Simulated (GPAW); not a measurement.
The O K edge of atom 3 in BaBiO3 (R32), with 2 Bi at 2.22 Å (linear, site symmetry 2), was computed in 3 ways: excited-electron core hole (neutral cell), half core hole and no core hole. Program and functional: GPAW, LDA, without spin-orbit coupling, Gaussian full width 0.9 eV up to 4 eV, rising linearly to 3.5 eV at 25 eV; cells of 5 and 10 atoms (the run without a hole in the smaller).

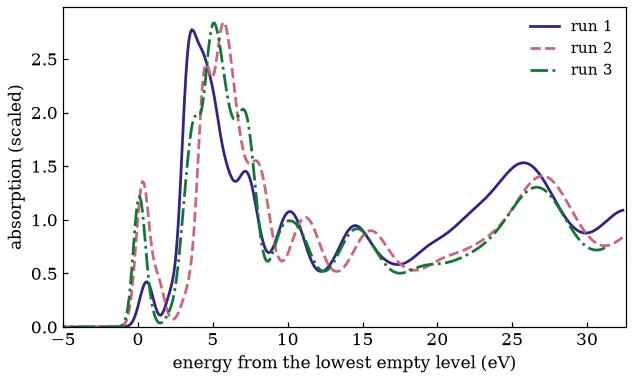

Each run is counted from its own lowest empty level or Fermi level and scaled to a mean of 1 over its first 20 eV.

Q: Which run is which?

Run 1: excited-electron core hole (neutral cell) (area from −2 to 6 eV 8.2, main maxima 0.6 eV (0.42), 3.6 eV (2.77), 7.2 eV (1.45), 10.1 eV (1.08) and 14.5 eV (0.95)). Run 2: half core hole (area from −2 to 6 eV 7.6, main maxima 0.3 eV (1.36), 4.6 eV (2.45), 5.7 eV (2.84) and 11.2 eV (1.02)). Run 3: no core hole (area from −2 to 6 eV 8.4, main maxima 0.1 eV (1.22), 5.1 eV (2.84), 7.0 eV (2.03) and 10.1 eV (0.99)). With each curve scaled to its own mean, the area from −2 to 6 eV with the hole is 8.2 against 8.4, and the centre of weight from −1 to 20 eV moves by +0.4 eV (first and strongest maxima below 20 eV: 0.1 eV (1.22), 5.1 eV (2.84) and 7.0 eV (2.03) without the hole, 0.6 eV (0.42), 3.6 eV (2.77), 7.2 eV (1.45) and 10.1 eV (1.08) with it); the shape changes all the same, by 33 % r.m.s.

Measured cost of this study's runs, whether or not they are used above (GPAW, LDA, BaBiO3, cutoff 500 eV), all on 4 MPI ranks of Intel Xeon Platinum 8488C (Sapphire Rapids), shared host:

| run | atoms | k-mesh | spectrum's k-mesh | empty bands | core hole | wall time |
| --- | --- | --- | --- | --- | --- | --- |
| SCF | 5 | 6×6×6 | – | – | – | 23 s |
| core-level spectrum | 5 | 8×8×8 | 5×5×5 | 55 | – | 68 s |
| core-level spectrum | 10 | 3×3×3 | 4×4×4 | 107 | XCH | 1.8 min |
| core-level spectrum | 10 | 3×3×3 | 4×4×4 | 107 | HCH | 1.8 min |

[Hosts, paths, dates, database ids (printed as entryN), source tags and the programs' standing remarks are cut or masked in the printed files.]

[Lists of maxima count a maximum above −3 eV only where it reaches 4 % of the highest in the window and stands out from its surroundings by 2 % of it (1.5 % where it reaches 55 %); shoulders and weaker maxima are passed over, and of the rest the first, up to two pre-edge ones and the few strongest are named.]
